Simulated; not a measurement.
MgS: geometry relaxation (part 1 of 3)

The run: geometry relaxation of MgS (32 atoms in the cell). Method and program: DFT r2SCAN, scalar-relativistic, plane waves, PAW, no spin polarisation.

The structure derives from a Materials Project entry. It belongs to a series of runs on one base structure; here: the perfect supercell shaken and relaxed.

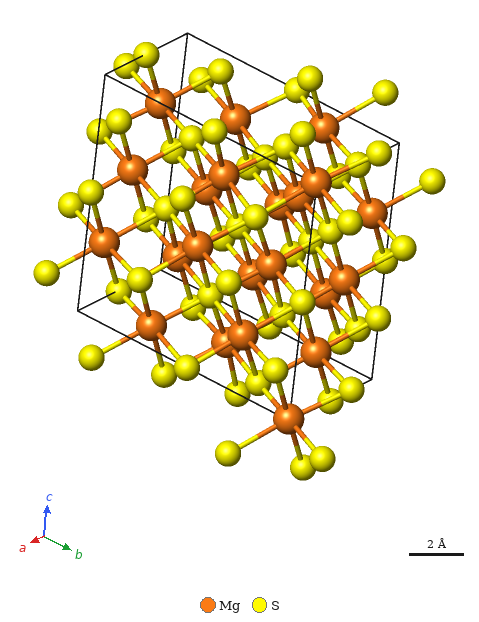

The starting structure (ball-and-stick view of the cell of the calculation, seen slightly off an axis; bonded neighbours outside the cell are drawn too). An atom can appear more than once, as a periodic image. Near neighbours in the periodic cell (some may lie outside the picture): Mg has 6 S at 2.41 to 2.80 Å; S has 6 Mg at 2.41 to 2.80 Å.

### Results in brief

| quantity | value |
| --- | --- |
| outcome | converged |
| space group (tolerance 0.01 Å) | P1 (1) → Fm-3m (225) |
| electrons treated | 256 |
| free energy | −45369.2217 eV |
| Fermi energy | 8.043 eV |
| gap on the k-point mesh | 4.44 eV |
| final volume | 563.66 Å³ |
| largest force (length of the vector) at the end | 0.015 eV/Å |
| final cell | a = 9.013 Å, b = 9.013 Å, c = 9.013 Å, α = 109.47°, β = 109.47°, γ = 109.47° |
| hardware | 8 threads of Arm Neoverse V2, 112 GiB of memory available, shared host |
| wall time | 57 s (CPU time 7.3 min) |
| peak memory | 2.7 GiB |

### Input file
```yaml
crystal:
  lattice:
    - [5.2037717694, 5.2037717694, 5.2037717694]
    - [-5.2037717694, 5.2037717694, -5.2037717694]
    - [-5.2037717694, -5.2037717694, 5.2037717694]
  atoms:
    - { symbol: Mg, position: [0.4947163403, 0.244011795, 0.2544638497] }
    - { symbol: Mg, position: [0.499252879, -0.0011113422, 0.5075150893] }
    - { symbol: Mg, position: [0.7445221697, -0.0049444417, 0.2425682287] }
    - { symbol: Mg, position: [0.5019630432, 0.7525086861, 0.7469939681] }
    - { symbol: Mg, position: [0.7522447793, 0.7533312992, 0.5013942004] }
    - { symbol: Mg, position: [-0.0013141235, 0.7489436505, 0.2456569708] }
    - { symbol: Mg, position: [0.506031237, 0.5097612868, 0.0169349165] }
    - { symbol: Mg, position: [0.7419183415, 0.4929134272, 0.7579253956] }
    - { symbol: Mg, position: [0.0008102435, 0.5020633916, 0.5070325861] }
    - { symbol: Mg, position: [0.2607797658, 0.5062783969, 0.2586461588] }
    - { symbol: Mg, position: [0.7452125709, 0.2481801225, 0.0085393662] }
    - { symbol: Mg, position: [0.009224039, 0.2613140637, 0.7593310473] }
    - { symbol: Mg, position: [0.2589645748, 0.2564304417, 0.502131683] }
    - { symbol: Mg, position: [-0.0061943125, -0.0055894848, 0.0039400156] }
    - { symbol: Mg, position: [0.2558458922, 0.0042166034, 0.7492586939] }
    - { symbol: Mg, position: [0.2363112437, 0.7375855368, -0.0166090864] }
    - { symbol: S, position: [0.4913103748, -0.0025920848, -0.0074325952] }
    - { symbol: S, position: [0.499419302, 0.742179031, 0.2398235262] }
    - { symbol: S, position: [0.7439688831, 0.7538660622, 0.0004975395] }
    - { symbol: S, position: [0.4936257282, 0.4984032346, 0.4998660148] }
    - { symbol: S, position: [0.751961735, 0.4972970051, 0.2527033062] }
    - { symbol: S, position: [0.0047359602, 0.5183180171, 0.0008631662] }
    - { symbol: S, position: [0.4918704997, 0.2431068933, 0.7541296102] }
    - { symbol: S, position: [0.7542006624, 0.257505095, 0.5090530808] }
    - { symbol: S, position: [0.0022072666, 0.26169771, 0.2530380772] }
    - { symbol: S, position: [0.2518442063, 0.2543137645, 0.000532382] }
    - { symbol: S, position: [0.7391333909, -0.0040792037, 0.7543026825] }
    - { symbol: S, position: [0.0061074936, -0.0004389394, 0.5019784624] }
    - { symbol: S, position: [0.2506439169, -0.0014933562, 0.2559815344] }
    - { symbol: S, position: [0.0042215605, 0.745821769, 0.7435855197] }
    - { symbol: S, position: [0.2555538755, 0.7470523313, 0.5109303724] }
    - { symbol: S, position: [0.246585051, 0.4947428192, 0.7475774104] }
basis:
  ecutwfc: 500
  xc_grid: 3
kpoints:
  mp_grid: { grid: [2, 2, 2], shift: [0.5, 0.5, 0.5] }
hamiltonian:
  xc: r2scan
scf:
  occupations: { method: gaussian, width: 0.02 }
output:
  forces: true
  stress: false
  eigenvalues: true
relax:
  adjacent_minimum: "off"
  f_tol: 0.03
  max_steps: 25
```

Launched with:
```bash
dft run input.yaml --threads 8 --pin off --max-ram 16384MiB --backend cpu --events-out ev --progress --plain --runs-dir out
```

### What the program printed
```
Engine: dft, aarch64-unknown-linux-gnu
Pseudopotentials: kind: paw
Pseudopotential: Mg, paw, valence charge 10, recommended cutoff 500 eV (meta_gga), Mg.paw
Pseudopotential: S, paw, valence charge 6, recommended cutoff 500 eV (meta_gga), S.paw
Functional definition: r2SCAN
  parameter k0 = 0.174
  parameter k1 = 0.065
  parameter a1 = 4.9479
  exchange = r2scan_x(k0 = k0, k1 = k1, a1 = a1)
  correlation = r2scan_c
Crystal: 32 atoms, lattice volume = 563.657 Å³
Basis set: ecut = 500 eV, 14363 PW (Γ), exchange–correlation on 216×216×216 points (27 copies of the dense FFT grid, shifted against one another)
Bands: 160, of which v1, the nominal top of the filled ones, is band 128 counted from 1 (127 counted from 0)
Symmetry: 1 space group operations
Space group: P1 (ITA 1), of the structure as read, at distance tolerance 8.3e-5 Å
k-points: 4 of 8 (time reversal used)
Non-local potential: Mg, projectors of the file, l = 0: 3, l = 1: 2, l = 2: 1
Non-local potential: S, projectors of the file, l = 0: 2, l = 1: 2, l = 2: 2
PAW form: soft (Blöchl's): semilocal exchange-correlation on the pseudo side does not see the compensation charge
PAW frozen core: Mg, regenerated for the run's functional (the file was generated under x = pbe(κ = 0.804, μ = 0.2195149727645171), c = pbe(β = 0.06672455060314922))
PAW frozen core: S, regenerated for the run's functional (the file was generated under x = pbe(κ = 0.804, μ = 0.2195149727645171), c = pbe(β = 0.06672455060314922))
PAW one-centre angular grid: Mg, 302 points (default); XC on 224 Gauss nodes
PAW one-centre angular grid: S, 302 points (default); XC on 160 Gauss nodes
Initial density: superposition of atomic densities (neutral atoms: chi_scale 0, normalization atom), corrected by the library's trained network
Initial wavefunctions: pseudopotential atomic-orbital guess
Functional: x = r2scan, c = r2scan; τ floored in thin density (d = 2e-4 eV/Å³)
SCF iter   1: F=—  HF=-45367.792561 eV  |F-HF|=—  |Δ(HF+E_count)|=         —  Δρ=6.83e-3  dr2=1.02e-1  dr2_τ=1.21e-1  ethr=1.77e-3  ⟨swp⟩=6.2  Hψ=2469  notcnv=0  defer=53
preconditioner: auto → Resta (q_TF=auto, 2.392 Å⁻¹)  ε∞=3.6  [insulator: Δε(μ)=4.287 eV  Ē_g=11.034 eV  σ=0.020 eV  W_gap=1.00  n_scr=134 (ndim 8)  ℏωp=17.7 eV  f_vac=0.000  D(μ)=0.00/eV (n_scr^D=0)  ε∞_Penn≈3.6]
SCF iter   2: F=—  HF=-45368.539061 eV  |F-HF|=—  |Δ(HF+E_count)|=   7.46e-1  Δρ=3.51e-3  dr2=4.90e-2  dr2_τ=1.12e-3  ethr=3.98e-5  ⟨swp⟩=2.2  Hψ=1280  notcnv=0  defer=100
SCF iter   3: F=—  HF=-45368.541013 eV  |F-HF|=—  |Δ(HF+E_count)|=   1.95e-3  Δρ=1.01e-3  dr2=4.33e-3  dr2_τ=3.21e-4  ethr=1.92e-5  ⟨swp⟩=3.0  Hψ=1080  notcnv=0  defer=100
SCF iter   4: F=—  HF=-45368.541847 eV  |F-HF|=—  |Δ(HF+E_count)|=   8.34e-4  Δρ=1.96e-4  dr2=2.04e-4  dr2_τ=1.07e-5  ethr=1.69e-6  ⟨swp⟩=1.0  Hψ=540  notcnv=0  defer=100
iter 5 did not close the SCF: its close was put off for the readings that it lacked (scf_convergence_deferred on its scf_iter line)
SCF iter   5: F=-45368.541852 eV  HF=-45368.541851 eV  |F-HF|=6.36e-7  |Δ(HF+E_count)|=   4.39e-6  Δρ=3.00e-5  dr2=5.45e-6  dr2_τ=3.16e-7  ethr=7.99e-8  ⟨swp⟩=2.0  Hψ=1052  notcnv=0  defer=100
SCF iter   6: F=-45368.541853 eV  HF=-45368.541853 eV  |F-HF|=1.01e-8  |Δ(HF+E_count)|=   1.40e-6  Δρ=6.88e-6  dr2=3.76e-7  dr2_τ=1.76e-8  ethr=2.13e-9  ⟨swp⟩=12.8  Hψ=3280  notcnv=0
SCF 1 converged in 6 iterations: F = -45368.541853 eV  dr2 = 3.76e-7
  greatest PAW one-centre occupation: 1.000 electrons in one spin orbital (limit 2), on the Mg atom at site 3 (counted from 0), in its partial waves of l = 0
relax step   1: F+E_penalty+E_count = -45368.54185278 eV  Δ(F+E_penalty+E_count) = +0.000e0 eV  max|allowed force component| = 1.048e0 eV/Å  Δτ_max = 0.0000 Å  (6 SCF iters, dr2 threshold 2.25e-5 eV, accepted)
Initial density: handed on by an earlier stage of this run
Initial wavefunctions: those handed on with the density
iter 1 solved again at ethr=9.17e-5 eV; its pass at ethr=3.10e-3 eV (dr2=2.35e-1 eV) is discarded
SCF iter   1: F=—  HF=-45368.805827 eV  |F-HF|=—  |Δ(HF+E_count)|=         —  Δρ=6.56e-3  dr2=2.35e-1  dr2_τ=7.85e-1  ethr=9.17e-5  ⟨swp⟩=1.2  Hψ=1993  notcnv=0  defer=100
preconditioner: auto → Resta (q_TF=auto, 2.392 Å⁻¹)  ε∞=3.6  [insulator: Δε(μ)=4.395 eV  Ē_g=11.018 eV  σ=0.020 eV  W_gap=1.00  n_scr=134 (ndim 8)  ℏωp=17.7 eV  f_vac=0.000  D(μ)=0.00/eV (n_scr^D=0)  ε∞_Penn≈3.6]
SCF iter   2: F=—  HF=-45369.037109 eV  |F-HF|=—  |Δ(HF+E_count)|=   2.31e-1  Δρ=3.76e-3  dr2=5.97e-2  dr2_τ=2.95e-3  ethr=9.17e-5  ⟨swp⟩=3.0  Hψ=1108  notcnv=0  defer=100
SCF iter   3: F=—  HF=-45369.045492 eV  |F-HF|=—  |Δ(HF+E_count)|=   8.38e-3  Δρ=5.56e-4  dr2=1.51e-3  dr2_τ=1.11e-4  ethr=2.33e-5  ⟨swp⟩=2.2  Hψ=1083  notcnv=0  defer=100
SCF iter   4: F=—  HF=-45369.047151 eV  |F-HF|=—  |Δ(HF+E_count)|=   1.66e-3  Δρ=1.81e-4  dr2=1.57e-4  dr2_τ=5.72e-6  ethr=5.88e-7  ⟨swp⟩=2.0  Hψ=1040  notcnv=0  defer=100
SCF iter   5: F=—  HF=-45369.047274 eV  |F-HF|=—  |Δ(HF+E_count)|=   1.23e-4  Δρ=3.15e-5  dr2=5.49e-6  dr2_τ=5.33e-7  ethr=6.13e-8  ⟨swp⟩=2.0  Hψ=964  notcnv=0  defer=100
SCF iter   6: F=-45369.047279 eV  HF=-45369.047279 eV  |F-HF|=1.09e-7  |Δ(HF+E_count)|=   4.15e-6  Δρ=7.55e-6  dr2=2.32e-7  dr2_τ=1.71e-8  ethr=2.14e-9  ⟨swp⟩=12.0  Hψ=2761  notcnv=0
SCF 2 converged in 6 iterations: F = -45369.047279 eV  dr2 = 2.32e-7
  greatest PAW one-centre occupation: 1.000 electrons in one spin orbital (limit 2), on the Mg atom at site 15 (counted from 0), in its partial waves of l = 0
relax step   2: F+E_penalty+E_count = -45369.04727872 eV  Δ(F+E_penalty+E_count) = -5.054e-1 eV  max|allowed force component| = 4.110e-1 eV/Å  Δτ_max = 0.1331 Å  (6 SCF iters, dr2 threshold 6.86e-5 eV, accepted)
SCF iter   1: F=—  HF=-45368.902738 eV  |F-HF|=—  |Δ(HF+E_count)|=         —  Δρ=6.24e-3  dr2=1.77e-1  dr2_τ=4.04e-1  ethr=4.16e-4  ⟨swp⟩=4.0  Hψ=1557  notcnv=0  defer=100
preconditioner: auto → Resta (q_TF=auto, 2.392 Å⁻¹)  ε∞=3.6  [insulator: Δε(μ)=4.427 eV  Ē_g=11.033 eV  σ=0.020 eV  W_gap=1.00  n_scr=134 (ndim 8)  ℏωp=17.7 eV  f_vac=0.000  D(μ)=0.00/eV (n_scr^D=0)  ε∞_Penn≈3.6]
SCF iter   2: F=—  HF=-45369.214468 eV  |F-HF|=—  |Δ(HF+E_count)|=   3.12e-1  Δρ=3.35e-3  dr2=4.06e-2  dr2_τ=2.23e-3  ethr=6.90e-5  ⟨swp⟩=3.0  Hψ=1301  notcnv=0  defer=100
SCF iter   3: F=—  HF=-45369.220277 eV  |F-HF|=—  |Δ(HF+E_count)|=   5.81e-3  Δρ=4.65e-4  dr2=7.01e-4  dr2_τ=6.76e-5  ethr=1.58e-5  ⟨swp⟩=2.2  Hψ=1073  notcnv=0  defer=100
SCF iter   4: F=—  HF=-45369.221659 eV  |F-HF|=—  |Δ(HF+E_count)|=   1.38e-3  Δρ=1.40e-4  dr2=6.47e-5  dr2_τ=2.40e-6  ethr=2.74e-7  ⟨swp⟩=2.0  Hψ=1048  notcnv=0  defer=100
SCF iter   5: F=-45369.221724 eV  HF=-45369.221722 eV  |F-HF|=1.90e-6  |Δ(HF+E_count)|=   6.29e-5  Δρ=2.01e-5  dr2=2.37e-6  dr2_τ=1.66e-7  ethr=4.12e-9  ⟨swp⟩=12.0  Hψ=2928  notcnv=0
SCF 3 converged in 5 iterations: F = -45369.221724 eV  dr2 = 2.37e-6
  greatest PAW one-centre occupation: 1.000 electrons in one spin orbital (limit 2), on the Mg atom at site 8 (counted from 0), in its partial waves of l = 0
relax step   3: F+E_penalty+E_count = -45369.22172377 eV  Δ(F+E_penalty+E_count) = -1.744e-1 eV  max|allowed force component| = 1.557e-2 eV/Å  Δτ_max = 0.1128 Å  (5 SCF iters, dr2 threshold 1.06e-5 eV, accepted)
iter 1 solved again at ethr=9.24e-10 eV; its pass at ethr=3.10e-3 eV (dr2=2.36e-6 eV) is discarded
SCF iter   1: F=—  HF=-45369.221722 eV  |F-HF|=—  |Δ(HF+E_count)|=         —  Δρ=2.01e-5  dr2=2.36e-6  dr2_τ=1.66e-7  ethr=9.24e-10  ⟨swp⟩=1.0  Hψ=1504  notcnv=0
preconditioner: auto → Resta (q_TF=auto, 2.392 Å⁻¹)  ε∞=3.6  [insulator: Δε(μ)=4.435 eV  Ē_g=11.034 eV  σ=0.020 eV  W_gap=1.00  n_scr=134 (ndim 8)  ℏωp=17.7 eV  f_vac=0.000  D(μ)=0.00/eV (n_scr^D=0)  ε∞_Penn≈3.6]
SCF iter   2: F=—  HF=-45369.221723 eV  |F-HF|=—  |Δ(HF+E_count)|=   1.46e-6  Δρ=1.28e-5  dr2=9.36e-7  dr2_τ=2.61e-8  ethr=9.24e-10  ⟨swp⟩=1.8  Hψ=879  notcnv=0
SCF iter   3: F=-45369.221724 eV  HF=-45369.221724 eV  |F-HF|=1.13e-8  |Δ(HF+E_count)|=   9.76e-7  Δρ=1.52e-6  dr2=1.51e-8  dr2_τ=9.18e-10  ethr=3.91e-11  ⟨swp⟩=4.0  Hψ=2351  notcnv=0
SCF 4 converged in 3 iterations: F = -45369.221724 eV  dr2 = 1.51e-8
  greatest PAW one-centre occupation: 1.000 electrons in one spin orbital (limit 2), on the Mg atom at site 9 (counted from 0), in its partial waves of l = 0
relax step   4: F+E_penalty+E_count = -45369.22172432 eV  Δ(F+E_penalty+E_count) = -5.526e-7 eV  max|allowed force component| = 1.480e-2 eV/Å  Δτ_max = 0.0000 Å  (3 SCF iters, accepted)
iter 1 solved again at ethr=5.88e-12 eV; its pass at ethr=3.10e-3 eV (dr2=1.51e-8 eV) is discarded
SCF iter   1: F=—  HF=-45369.221724 eV  |F-HF|=—  |Δ(HF+E_count)|=         —  Δρ=1.53e-6  dr2=1.52e-8  dr2_τ=9.21e-10  ethr=5.88e-12  ⟨swp⟩=1.0  Hψ=1776  notcnv=0
SCF iter   2: F=-45369.221724 eV  HF=-45369.221724 eV  |F-HF|=4.76e-9  |Δ(HF+E_count)|=   8.18e-9  Δρ=1.01e-6  dr2=6.72e-9  dr2_τ=1.07e-10  ethr=5.88e-12  ⟨swp⟩=3.0  Hψ=1261  notcnv=0
SCF 5 converged in 2 iterations: F = -45369.221724 eV  dr2 = 6.72e-9
```

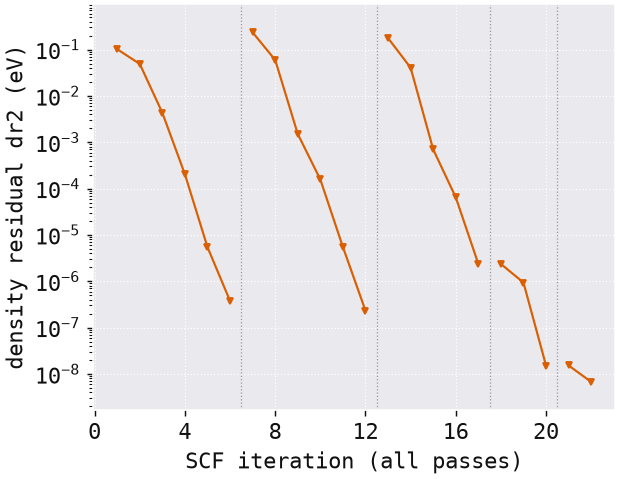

Convergence of the self-consistent field: density residual dr2 against the SCF iteration. Dotted lines part the SCF passes that the log prints in full.

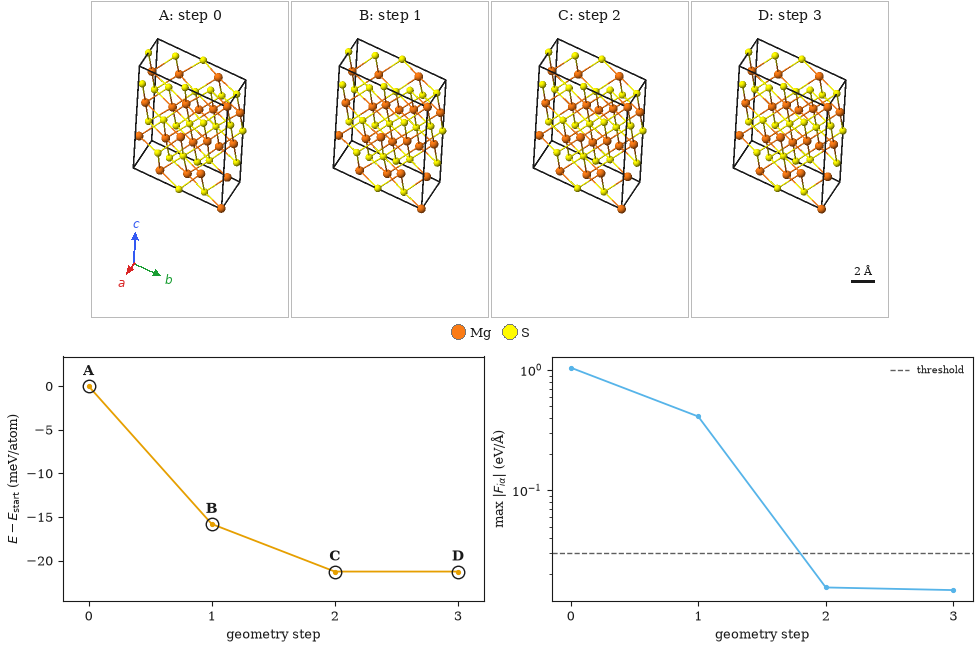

Frames of the relaxation (ball-and-stick view of the cell of the calculation, seen slightly off an axis) above the curves, on which the letters mark them (the first geometry is step 0 here and step 1 in the log).
